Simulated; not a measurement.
# Mg2C3: structure types compared, part 2 of 4

Aim: relax 2 candidate structures of Mg2C3 by the same steps and rank them by energy.

DFT PBE, scalar-relativistic, plane waves, PAW.

**4. Relaxing cell and atoms (candidate A)**

Input file input.yaml:

```yaml
crystal:
  lattice:
    - [2.4144019323, -2.3499947592, 0.0]
    - [2.4144019323, 2.3499947592, 0.0]
    - [-1.2397806304, 0.0, 4.8584643142]
  atoms:
    - { symbol: Mg, position: [0.8095596781, 0.8095596781, 0.1986989209] }
    - { symbol: Mg, position: [0.1904403219, 0.1904403219, 0.8013010791] }
    - { symbol: C, position: [0.3011181118, 0.3011181118, 0.2630436078] }
    - { symbol: C, position: [0.6988818882, 0.6988818882, 0.7369563922] }
    - { symbol: C, position: [0.5, 0.5, 0.5] }
basis:
  ecutwfc: 420
kpoints:
  mp_grid: { grid: [8, 8, 6] }
hamiltonian:
  xc: pbe
scf:
  occupations: { method: gaussian, width: 0.02 }
output:
  forces: true
  stress: true
  eigenvalues: true
relax:
  adjacent_minimum: "off"
  f_tol: 0.01
  max_steps: 80
  cell: { stress_tol: 0.05 }
```

Command:

```sh
$ dft run input.yaml --threads 1 --pin off --max-ram 2560MiB --backend cpu --events-out ev --progress --plain --runs-dir out
```

Log:

```text
Warning: RAYON_NUM_THREADS=1 ignored (pool sized by the plan → 1); use --threads N
Engine: dft, x86_64-unknown-linux-gnu
Pseudopotentials: kind: paw
Pseudopotential: Mg, paw, valence charge 10, recommended cutoff 420 eV (normal), Mg.paw
Pseudopotential: C, paw, valence charge 4, recommended cutoff 420 eV (normal), C.paw
Functional definition: PBE
  parameter kappa = 0.804
  parameter beta = 0.06672455060314922
  exchange = pbe_x(kappa = kappa, mu = beta*pi^2/3)
  correlation = pbe_c(beta = beta)
Crystal: 5 atoms, lattice volume = 55.132 Å³
Basis set: ecut = 420 eV, 1091 PW (Γ), exchange–correlation on 48×48×72 points (8 copies of the dense FFT grid, shifted against one another)
Bands: 21, of which v1, the nominal top of the filled ones, is band 16 counted from 1 (15 counted from 0)
Symmetry: 4 space group operations
Space group: C2/m (ITA 12), of the structure as read, at distance tolerance 3.8e-5 Å
k-points: 114 of 384
Non-local potential: Mg, projectors of the file, l = 0: 3, l = 1: 2, l = 2: 1
Non-local potential: C, projectors of the file, l = 0: 2, l = 1: 2, l = 2: 1
PAW form: soft (Blöchl's): semilocal exchange-correlation on the pseudo side does not see the compensation charge
PAW one-centre angular grid: Mg, 110 points (default); XC on 64 Gauss nodes
PAW one-centre angular grid: C, 110 points (default); XC on 64 Gauss nodes
Initial density: superposition of atomic densities (neutral atoms: chi_scale 0, normalization atom), corrected by the library's trained network
Initial wavefunctions: pseudopotential atomic-orbital guess
Functional: x = pbe(κ = 0.804, μ = 0.2195149727645171), c = pbe(β = 0.06672455060314922)
SCF iter   1: F=—  HF=-4599.340284 eV  |F-HF|=—  |Δ(HF+E_count)|=         —  Δρ=2.21e-3  dr2=1.98e-3  ethr=1.77e-3  ⟨swp⟩=6.2  Hψ=11032  notcnv=0
preconditioner: auto → none  [insulator: Δε(μ)=1.724 eV  Ē_g=11.452 eV  σ=0.020 eV  W_gap=1.00  n_scr=14 (ndim 8)  ℏωp=20.0 eV  f_vac=0.000  D(μ)=0.00/eV (n_scr^D=0)  ε∞_Penn≈4.1]
SCF iter   2: F=—  HF=-4599.341707 eV  |F-HF|=—  |Δ(HF+E_count)|=   1.42e-3  Δρ=9.55e-4  dr2=2.74e-4  ethr=6.18e-6  ⟨swp⟩=2.2  Hψ=5221  notcnv=0  defer=78
SCF iter   3: F=—  HF=-4599.342134 eV  |F-HF|=—  |Δ(HF+E_count)|=   4.26e-4  Δρ=2.05e-4  dr2=1.50e-5  ethr=8.56e-7  ⟨swp⟩=2.8  Hψ=3874  notcnv=0  defer=78
SCF iter   4: F=—  HF=-4599.342236 eV  |F-HF|=—  |Δ(HF+E_count)|=   1.03e-4  Δρ=4.61e-5  dr2=6.14e-7  ethr=4.68e-8  ⟨swp⟩=3.0  Hψ=4084  notcnv=0  defer=78
iter 5 did not close the SCF: its close was put off for the readings that it lacked (scf_convergence_deferred on its scf_iter line)
SCF iter   5: F=-4599.342237 eV  HF=-4599.342237 eV  |F-HF|=8.57e-9  |Δ(HF+E_count)|=   9.75e-7  Δρ=1.22e-5  dr2=8.18e-8  ethr=1.92e-9  ⟨swp⟩=2.0  Hψ=3876  notcnv=0  defer=78
SCF iter   6: F=-4599.342237 eV  HF=-4599.342237 eV  |F-HF|=9.82e-10  |Δ(HF+E_count)|=   3.96e-8  Δρ=2.60e-6  dr2=2.87e-9  ethr=2.56e-10  ⟨swp⟩=6.1  Hψ=9983  notcnv=0
SCF 1 converged in 6 iterations: F = -4599.342237 eV  dr2 = 2.87e-9
relax step   1: F+E_penalty+E_count = -4599.34223736 eV  Δ(F+E_penalty+E_count) = +0.000e0 eV  max|allowed force component| = 1.867e-2 eV/Å  Δτ_max = 0.0000 Å  P = +0.071 GPa  Ω = 55.132 Å³  (6 SCF iters, dr2 threshold 1.00e-7 eV, accepted)
Crystal: 5 atoms, lattice volume = 55.145 Å³
Basis set: ecut = 420 eV, 1089 PW (Γ), exchange–correlation on 48×48×72 points (8 copies of the dense FFT grid, shifted against one another)
Initial density: handed on by an earlier stage of this run
Initial wavefunctions: those handed on with the density
iter 1 solved again at ethr=2.05e-7 eV; its pass at ethr=3.10e-3 eV (dr2=6.57e-5 eV) is discarded
SCF iter   1: F=—  HF=-4599.342269 eV  |F-HF|=—  |Δ(HF+E_count)|=         —  Δρ=2.91e-4  dr2=6.31e-5  ethr=2.05e-7  ⟨swp⟩=2.2  Hψ=12664  notcnv=0
preconditioner: auto → none  [insulator: Δε(μ)=1.690 eV  Ē_g=11.441 eV  σ=0.020 eV  W_gap=1.00  n_scr=14 (ndim 8)  ℏωp=20.0 eV  f_vac=0.000  D(μ)=0.00/eV (n_scr^D=0)  ε∞_Penn≈4.1]
SCF iter   2: F=—  HF=-4599.342332 eV  |F-HF|=—  |Δ(HF+E_count)|=   6.35e-5  Δρ=1.01e-4  dr2=2.72e-6  ethr=1.97e-7  ⟨swp⟩=2.0  Hψ=3066  notcnv=0
SCF iter   3: F=—  HF=-4599.342332 eV  |F-HF|=—  |Δ(HF+E_count)|=   6.89e-8  Δρ=4.89e-5  dr2=5.07e-7  ethr=8.51e-9  ⟨swp⟩=2.1  Hψ=3269  notcnv=0
iter 4 did not close the SCF: its close was put off for the readings that it lacked (scf_convergence_deferred on its scf_iter line)
SCF iter   4: F=-4599.342332 eV  HF=-4599.342332 eV  |F-HF|=1.07e-9  |Δ(HF+E_count)|=   1.58e-7  Δρ=5.12e-6  dr2=7.82e-9  ethr=1.58e-9  ⟨swp⟩=2.2  Hψ=3280  notcnv=0
iter 5 did not close the SCF: its close was put off for the readings that it lacked (scf_convergence_deferred on its scf_iter line)
SCF iter   5: F=-4599.342332 eV  HF=-4599.342332 eV  |F-HF|=1.19e-10  |Δ(HF+E_count)|=   3.48e-9  Δρ=8.69e-7  dr2=1.73e-10  ethr=2.44e-11  ⟨swp⟩=2.1  Hψ=3327  notcnv=0
SCF iter   6: F=-4599.342332 eV  HF=-4599.342332 eV  |F-HF|=0.00e0  |Δ(HF+E_count)|=  1.36e-10  Δρ=8.96e-8  dr2=4.90e-12  ethr=1.00e-12  ⟨swp⟩=1.0  Hψ=6068  notcnv=0
SCF 2 converged in 6 iterations: F = -4599.342332 eV  dr2 = 4.90e-12
relax step   2: F+E_penalty+E_count = -4599.34233214 eV  Δ(F+E_penalty+E_count) = -9.479e-5 eV  max|allowed force component| = 1.031e-2 eV/Å  Δτ_max = 0.0015 Å  P = +0.021 GPa  Ω = 55.145 Å³  energy of the carried Pulay correction = -2.219e-5 eV  (6 SCF iters, dr2 threshold 1.75e-7 eV, accepted)
Crystal: 5 atoms, lattice volume = 55.181 Å³
Basis set: ecut = 420 eV, 1095 PW (Γ), exchange–correlation on 48×48×72 points (8 copies of the dense FFT grid, shifted against one another)
iter 1 solved again at ethr=4.60e-6 eV; its pass at ethr=3.10e-3 eV (dr2=1.47e-3 eV) is discarded
SCF iter   1: F=—  HF=-4599.342833 eV  |F-HF|=—  |Δ(HF+E_count)|=         —  Δρ=1.32e-3  dr2=1.39e-3  ethr=4.60e-6  ⟨swp⟩=3.0  Hψ=13336  notcnv=0
preconditioner: auto → none  [insulator: Δε(μ)=1.632 eV  Ē_g=11.433 eV  σ=0.020 eV  W_gap=1.00  n_scr=14 (ndim 8)  ℏωp=20.0 eV  f_vac=0.000  D(μ)=0.00/eV (n_scr^D=0)  ε∞_Penn≈4.1]
SCF iter   2: F=—  HF=-4599.342425 eV  |F-HF|=—  |Δ(HF+E_count)|=   4.08e-4  Δρ=4.16e-4  dr2=4.21e-5  ethr=4.34e-6  ⟨swp⟩=2.0  Hψ=3601  notcnv=0
SCF iter   3: F=—  HF=-4599.342504 eV  |F-HF|=—  |Δ(HF+E_count)|=   7.97e-5  Δρ=2.03e-4  dr2=7.88e-6  ethr=1.32e-7  ⟨swp⟩=2.0  Hψ=3236  notcnv=0
SCF iter   4: F=—  HF=-4599.342507 eV  |F-HF|=—  |Δ(HF+E_count)|=   2.32e-6  Δρ=2.30e-5  dr2=1.40e-7  ethr=2.46e-8  ⟨swp⟩=2.1  Hψ=3265  notcnv=0
iter 5 did not close the SCF: its close was put off for the readings that it lacked (scf_convergence_deferred on its scf_iter line)
SCF iter   5: F=-4599.342507 eV  HF=-4599.342507 eV  |F-HF|=1.15e-9  |Δ(HF+E_count)|=   5.05e-8  Δρ=2.94e-6  dr2=1.97e-9  ethr=4.39e-10  ⟨swp⟩=2.0  Hψ=3143  notcnv=0
SCF iter   6: F=-4599.342507 eV  HF=-4599.342507 eV  |F-HF|=9.09e-13  |Δ(HF+E_count)|=   1.56e-9  Δρ=4.64e-7  dr2=7.96e-11  ethr=6.16e-12  ⟨swp⟩=2.0  Hψ=7566  notcnv=0
SCF 3 converged in 6 iterations: F = -4599.342507 eV  dr2 = 7.96e-11
relax step   3: F+E_penalty+E_count = -4599.34250684 eV  Δ(F+E_penalty+E_count) = -1.747e-4 eV  max|allowed force component| = 2.572e-2 eV/Å  Δτ_max = 0.0074 Å  P = -0.063 GPa  Ω = 55.181 Å³  energy of the carried Pulay correction = -8.221e-5 eV  (6 SCF iters, dr2 threshold 5.75e-8 eV, accepted)
[... 13 lines left out ...]
relax step   4: F+E_penalty+E_count = -4599.34249735 eV  Δ(F+E_penalty+E_count) = +9.496e-6 eV  max|allowed force component| = 9.419e-3 eV/Å  Δτ_max = 0.0024 Å  P = -0.063 GPa  Ω = 55.190 Å³  energy of the carried Pulay correction = -9.658e-5 eV  (6 SCF iters, dr2 threshold 8.89e-8 eV, accepted)
[... 12 lines left out ...]
relax step   5: F+E_penalty+E_count = -4599.34256748 eV  Δ(F+E_penalty+E_count) = -7.013e-5 eV  max|allowed force component| = 2.634e-3 eV/Å  Δτ_max = 0.0008 Å  P = +0.006 GPa  Ω = 55.168 Å³  energy of the carried Pulay correction = -5.970e-5 eV  (6 SCF iters, dr2 threshold 1.13e-7 eV, accepted)
[... 17 lines left out ...]
relax step   6: F+E_penalty+E_count = -4599.34261434 eV  Δ(F+E_penalty+E_count) = -4.686e-5 eV  max|allowed force component| = 2.726e-3 eV/Å  Δτ_max = 0.0000 Å  P = +0.008 GPa  Ω = 55.168 Å³  stress off target by 6.90e-2 GPa  SCF on the basis re-selected at this cell (its energy is not comparable with the rows above)  (9 SCF iters)
[... 13 lines left out ...]
relax step   7: F+E_penalty+E_count = -4599.34256566 eV  Δ(F+E_penalty+E_count) = +4.868e-5 eV  max|allowed force component| = 2.323e-4 eV/Å  Δτ_max = 0.0003 Å  P = -0.023 GPa  Ω = 55.195 Å³  energy of the carried Pulay correction = -5.402e-5 eV  (6 SCF iters, dr2 threshold 1.19e-8 eV, accepted)
iter 1 solved again at ethr=8.42e-8 eV; its pass at ethr=3.10e-3 eV (dr2=2.70e-5 eV) is discarded
SCF iter   1: F=—  HF=-4599.342545 eV  |F-HF|=—  |Δ(HF+E_count)|=         —  Δρ=9.85e-6  dr2=5.14e-9  ethr=8.42e-8  ⟨swp⟩=4.1  Hψ=17371  notcnv=0
eigensolver tolerance schedule: the retry pair's looser diagonalisation over-reported the residual by 5238.79 of it (diagonalisation noise at 0.17 of the residual, at the tolerance the schedule requests for it); recorded, not acted on — ethr = c·dr2/N_el stays at c = 1.0e-1
SCF iter   2: F=—  HF=-4599.342625 eV  |F-HF|=—  |Δ(HF+E_count)|=   8.01e-5  Δρ=4.94e-6  dr2=2.35e-9  ethr=1.61e-11  ⟨swp⟩=3.3  Hψ=5892  notcnv=0
SCF iter   3: F=—  HF=-4599.342625 eV  |F-HF|=—  |Δ(HF+E_count)|=   4.00e-8  Δρ=3.53e-6  dr2=5.79e-10  ethr=7.34e-12  ⟨swp⟩=2.0  Hψ=2686  notcnv=0
iter 4 did not close the SCF: its close was put off for the readings that it lacked (scf_convergence_deferred on its scf_iter line)
SCF iter   4: F=-4599.342625 eV  HF=-4599.342625 eV  |F-HF|=1.16e-9  |Δ(HF+E_count)|=   4.36e-8  Δρ=5.74e-7  dr2=3.01e-11  ethr=1.81e-12  ⟨swp⟩=2.5  Hψ=3976  notcnv=0
iter 5 did not close the SCF: its close was put off for the readings that it lacked (scf_convergence_deferred on its scf_iter line)
SCF iter   5: F=-4599.342625 eV  HF=-4599.342625 eV  |F-HF|=1.82e-12  |Δ(HF+E_count)|=   1.17e-9  Δρ=7.37e-8  dr2=2.33e-12  ethr=1.00e-12  ⟨swp⟩=1.0  Hψ=2394  notcnv=0
iter 6 did not close the SCF: its close was put off for the readings that it lacked (scf_convergence_deferred on its scf_iter line)
SCF iter   6: F=-4599.342625 eV  HF=-4599.342625 eV  |F-HF|=9.09e-13  |Δ(HF+E_count)|=  2.73e-12  Δρ=4.18e-8  dr2=5.10e-13  ethr=1.00e-12  ⟨swp⟩=1.0  Hψ=2394  notcnv=0
iter 7 did not close the SCF: its close was put off for the readings that it lacked (scf_convergence_deferred on its scf_iter line)
SCF iter   7: F=-4599.342625 eV  HF=-4599.342625 eV  |F-HF|=1.82e-12  |Δ(HF+E_count)|=  9.09e-13  Δρ=2.40e-8  dr2=2.55e-13  ethr=1.00e-12  ⟨swp⟩=1.0  Hψ=2394  notcnv=0
SCF iter   8: F=-4599.342625 eV  HF=-4599.342625 eV  |F-HF|=9.09e-13  |Δ(HF+E_count)|=    0.00e0  Δρ=1.35e-8  dr2=5.72e-14  ethr=1.00e-12  ⟨swp⟩=2.0  Hψ=6095  notcnv=0
SCF 8 converged in 8 iterations: F = -4599.342625 eV  dr2 = 5.72e-14
relax step   8: F+E_penalty+E_count = -4599.34262479 eV  Δ(F+E_penalty+E_count) = -5.913e-5 eV  max|allowed force component| = 2.070e-4 eV/Å  Δτ_max = 0.0000 Å  P = -0.022 GPa  Ω = 55.195 Å³  stress off target by 3.16e-2 GPa  SCF on the basis re-selected at this cell (its energy is not comparable with the rows above)  (8 SCF iters)
basis re-selected at this cell: Δ(F+E_penalty+E_count) = -5.913e-5 eV, ΔP = +0.000 GPa vs the last step (what re-selecting the basis moved, of the pressure what is left beyond the Pulay correction that the steps carried, after the strain that the cell walked since its last selection, with what the two solves' SCF thresholds leave and, on support functions, any second-order correction that the steps lacked; it is no measure of the basis error at this ecutwfc). This SCF's stress stands 3.16e-2 GPa from its target on what of the cell is left free (relax.cell.stress_tol is 5.00e-2 GPa) and its largest allowed force component is 2.07e-4 eV/Å (relax.f_tol is 1.00e-2 eV/Å): within both
SCF converged after 8 iterations
Free energy (F): -4599.342625 eV
Harris-Foulkes:  -4599.342625 eV  (|F-HF|=9.09e-13)
Internal energy: -4599.342625 eV  (E = F + TS)
E sigma→0 (E₀):  -4599.342625 eV
Fermi energy:    9.046135 eV
--- Per-component energies (eV) ---
  E_band       = -644.253897
  E_kinetic    = 420.866859
  E_local      = -3254.265563  (includes V_loc(G=0)·N_el)
  E_nonlocal   = 272.034717
  E_hartree    = 1123.244521
  E_xc         = -203.148344
  E_vxc        = -254.696716  (∫ρ·V_xc dr)
  E_paw        = -881.616726  (= ΣΔE_a)
  E_vpaw       = -74.682258  (= ΣTr[D̂ρ^β])
  E_aug_tail   = 0.000024  (compensation charges beyond the density's cutoff)
  E_ewald      = -2076.458112
  E_smearing   = -0.000000  (= −TS)
  E_closure    = -0.000000  (closes the sum)
  Σ components = -4599.342625   (vs F -4599.342625, Δ=0.00e0)
--- Forces (eV/Å), atoms counted from 1 ---
  atom   1  Mg     0.00020704    -0.00000000    -0.00010797
  atom   2  Mg    -0.00020704     0.00000000     0.00010797
  atom   3  C     -0.00018223     0.00000000    -0.00020223
  atom   4  C      0.00018223    -0.00000000     0.00020223
  atom   5  C      0.00000000    -0.00000000     0.00000000
  max |Σ_I F_I| component: 2.71e-20 eV/Å
--- Stress (GPa, compression-positive) ---
       -0.029027       0.000000       0.007462
        0.000000      -0.027884      -0.000000
        0.007461      -0.000000      -0.009697
  P = ⅓ Tr σ = -0.0222 GPa (-0.222 kbar)
--- Band table (eV; the first three rows and the last of 114) ---
  k-point 0: bands = ["-67.0995", "-67.0952", "-33.8929", "-33.8658", "-33.8514", "-33.8382", "-33.8320", "-33.8185", "-7.7980", "-3.8966", "0.7156", "4.1132", "4.8165", "5.1719", "6.7799", "7.5250", "11.4207", "11.6840", "12.3578", "15.5493", "15.8449"]
  k-point 1: bands = ["-67.0994", "-67.0954", "-33.8914", "-33.8674", "-33.8508", "-33.8387", "-33.8322", "-33.8183", "-7.7614", "-4.0319", "0.9506", "4.0534", "4.7677", "4.9820", "6.9172", "7.6891", "11.0614", "12.1875", "12.2258", "15.2382", "15.4423"]
  k-point 2: bands = ["-67.0991", "-67.0957", "-33.8879", "-33.8712", "-33.8497", "-33.8397", "-33.8325", "-33.8180", "-7.6834", "-4.2879", "1.4633", "3.9110", "4.5839", "4.6800", "7.1655", "8.0410", "11.0565", "11.8601", "12.4358", "14.3409", "15.1459"]
  k-point 113: bands = ["-67.0969", "-67.0960", "-33.8811", "-33.8789", "-33.8564", "-33.8469", "-33.8427", "-33.8251", "-6.6600", "-3.6565", "1.9913", "2.3580", "3.0309", "4.2256", "5.2448", "6.1773", "10.1908", "11.5137", "13.5896", "14.5494", "15.7599"]
--- Relaxed structure (6 steps of the walk, 6 accepted, 2 SCFs on fresh bases) ---
  F+E_penalty+E_count = -4599.34262479 eV   max|allowed force component| = 2.070e-4 eV/Å   (the final SCF, on the basis selected at the relaxed cell)
  cell:  # Å, volume = 55.1945 Å³
    - [2.4084897574759503, -2.3475320242717794, -0.006040860737620958]
    - [2.4084897574759503, 2.3475320242717794, -0.006040860737620958]
    - [-1.2489006970284307, 0.0, 4.884142920762906]
  atoms:
    - { symbol: Mg, position: [0.8093945425946665, 0.8093945425946665, 0.19754416877247322] }
    - { symbol: Mg, position: [0.19060545740533366, 0.19060545740533366, 0.8024558312275271] }
    - { symbol: C, position: [0.30289302814110763, 0.30289302814110763, 0.2620217778921669] }
    - { symbol: C, position: [0.6971069718588925, 0.6971069718588925, 0.7379782221078331] }
    - { symbol: C, position: [0.5, 0.5, 0.5000000000000001] }
```

Run time: 56 s. Hardware: 1 thread of Intel Xeon Platinum 8375C at 2.90GHz (Ice Lake), shared host; peak memory 0.42 GiB.

Relaxation path:

```csv
step,E - E(step 1) (eV/cell),largest force component (eV/Å),pressure (GPa),volume (Å³)
1,0.0000,0.0187,0.07,55.13
2,-0.0001,0.0103,0.02,55.15
3,-0.0003,0.0257,-0.06,55.18
4,-0.0003,0.0094,-0.06,55.19
5,-0.0003,0.0026,0.01,55.17
6,-0.0004,0.0027,0.01,55.17
7,-0.0003,0.0002,-0.02,55.19
8,-0.0004,0.0002,-0.02,55.19
```

Step 1 is the start. Steps 6, 8 each repeat the geometry before them on a plane-wave basis chosen anew, so the energy can jump there without any move.

Lengths and angles in the start's conventional setting:

|  | before | after | change |
| --- | --- | --- | --- |
| a (Å) | 4.829 | 4.817 | -0.2 % |
| b (Å) | 4.700 | 4.695 | -0.1 % |
| c (Å) | 5.014 | 5.041 | +0.5 % |
| β (°) | 104.32 | 104.49 | +0.2 % |
| volume (Å³/atom) | 11.03 | 11.04 | +0.1 % |
| shortest distance (Å) | 1.330 | 1.331 | 0.0 % |
| space group (0.01 Å) | C2/m | C2/m | same |

The run keeps the 4 symmetry operations of the start, so it could not have lowered the symmetry.

**5. Changing settings: xc r2scan, ecutwfc left out**

Input file input.yaml:

```yaml
crystal:
  lattice:
    - [2.4084897575, -2.3475320243, -0.0060408607]
    - [2.4084897575, 2.3475320243, -0.0060408607]
    - [-1.248900697, 0.0, 4.8841429208]
  atoms:
    - { symbol: Mg, position: [0.8093945426, 0.8093945426, 0.1975441688] }
    - { symbol: Mg, position: [0.1906054574, 0.1906054574, 0.8024558312] }
    - { symbol: C, position: [0.3028930281, 0.3028930281, 0.2620217779] }
    - { symbol: C, position: [0.6971069719, 0.6971069719, 0.7379782221] }
    - { symbol: C, position: [0.5, 0.5, 0.5] }
kpoints:
  mp_grid: { grid: [8, 8, 6] }
hamiltonian:
  xc: r2scan
scf:
  occupations: { method: gaussian, width: 0.02 }
output:
  forces: true
  eigenvalues: true
  stress: true
```

Command:

```sh
$ dft run input.yaml --threads 1 --pin off --max-ram 2560MiB --backend cpu --events-out ev --progress --plain --runs-dir out
```

Log, shortened:

```text
Warning: RAYON_NUM_THREADS=1 ignored (pool sized by the plan → 1); use --threads N
[...]
Pseudopotentials: kind: paw
Pseudopotential: Mg, paw, valence charge 10, recommended cutoff 500 eV (meta_gga), Mg.paw
Pseudopotential: C, paw, valence charge 4, recommended cutoff 500 eV (meta_gga), C.paw
Functional definition: r2SCAN
[...]
Crystal: 5 atoms, lattice volume = 55.195 Å³
[...]
--- Stress (GPa, compression-positive) ---
       -2.550220       0.000000      -1.207047
        0.000000      -1.402769      -0.000000
       -1.207045      -0.000000      -3.983149
  P = ⅓ Tr σ = -2.6454 GPa (-26.454 kbar)
--- Band table (eV; the first three rows and the last of 114) ---
  k-point 0: bands = ["-70.1302", "-70.1262", "-35.2755", "-35.2490", "-35.2323", "-35.2196", "-35.2111", "-35.1975", "-8.8470", "-4.7225", "0.2723", "3.8588", "4.5849", "4.8744", "6.6831", "7.4082", "11.8778", "12.0197", "12.6393", "16.0892"]
[...]
```

Wall time 14 s (1 thread of Intel Xeon Platinum 8375C at 2.90GHz (Ice Lake), shared host); peak memory 0.55 GiB.

| run | ending | energy change | pressure (GPa) | gap (eV) | force (eV/Å) | cycles | time |
| --- | --- | --- | --- | --- | --- | --- | --- |
| step 4 | converged | - | 0.0 | 1.62 | 0.00 | - | 56 s |
| variant | converged | not comparable | -2.6 | 1.90 | 0.35 | 7 | 14 s |

Total energies don't compare across a change of functional; the pressure goes from 0.0 to -2.6 GPa, the gap on the mesh goes from 1.62 to 1.90 eV and the largest force goes from 0.00 to 0.35 eV/Å. The cutoff changed too.

**6. Candidate B: structure listed in a database for this formula (Pnnm, No. 58)**

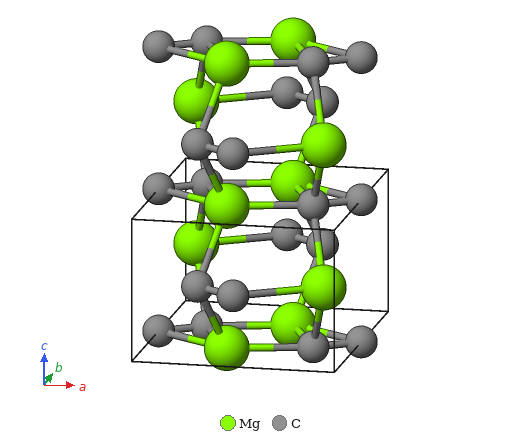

The start of candidate B, seen slightly off an axis (magnesium green, carbon grey); 1×1×2 cells, with atoms on the faces drawn twice.

```
Mg C
1.0
     5.29150    0.00000    0.00000
     0.00000    6.44793    0.00000
     0.00000    0.00000    3.74219
Mg C
4 6
Direct
  0.89160 0.20853 0.50000
  0.10840 0.79147 0.50000
  0.39160 0.29147 0.00000
  0.60840 0.70853 0.00000
  0.70656 0.88204 0.50000
  0.29344 0.11796 0.50000
  0.20656 0.61796 0.00000
  0.79344 0.38204 0.00000
  0.00000 0.50000 0.00000
  0.50000 0.00000 0.50000
```

[end of part 2 of 4]
